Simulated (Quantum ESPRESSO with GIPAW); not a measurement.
# Parts of the ³³S shielding in C₃H₆NS₂

C₃H₆NS₂ in the monoclinic space group C2/m. GIPAW with PBEsol, as programmed for Quantum ESPRESSO, gave the shielding tensors, after the atoms had been relaxed in the given cell. The method adds up four parts: the currents of the core electrons, of the valence electrons as smooth waves, and two corrections for what these waves miss close to the nucleus, one diamagnetic and one paramagnetic.

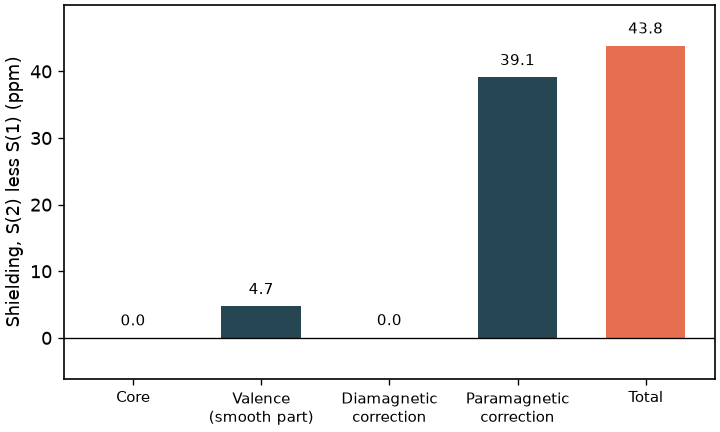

| site | neighbours | core | valence | diamagnetic corr. | paramagnetic corr. | shielding (ppm) |
| --- | --- | --- | --- | --- | --- | --- |
| S(1) | two C at 1.76 to 1.80 Å | 978.8 | 6.2 | −5.5 | −627.3 | 352.2 |
| S(2) | two C at 1.74 to 1.79 Å | 978.8 | 10.9 | −5.5 | −588.3 | 396.0 |

S(2) is shielded by 43.8 ppm more than S(1). Most of this, 39.1 ppm, comes from the paramagnetic correction. The core, though it shields strongly, is taken from the free atom and drops out of the difference. Paramagnetic currents need empty states that the field can mix in, so they answer to bonding far more than diamagnetic ones do.

Unless a measurement is named, the values are calculated.

Wall times in the study that this comes from, which may hold more runs than are used here (PBEsol, H6C3S2N, 24 atoms, k-mesh 4×4×3, cutoff 55 Ry), all on 4 MPI ranks of Arm Neoverse V1, shared host:

| program | run | wall time |
| --- | --- | --- |
| Quantum ESPRESSO | SCF | 2.2 min |
| Quantum ESPRESSO's gipaw.x | NMR shieldings | 24 min |

Each time is that of one step. Some steps read the files of earlier runs, which need not all be listed here.

[This study's Quantum ESPRESSO runs used a patched development version (8.0dev).]
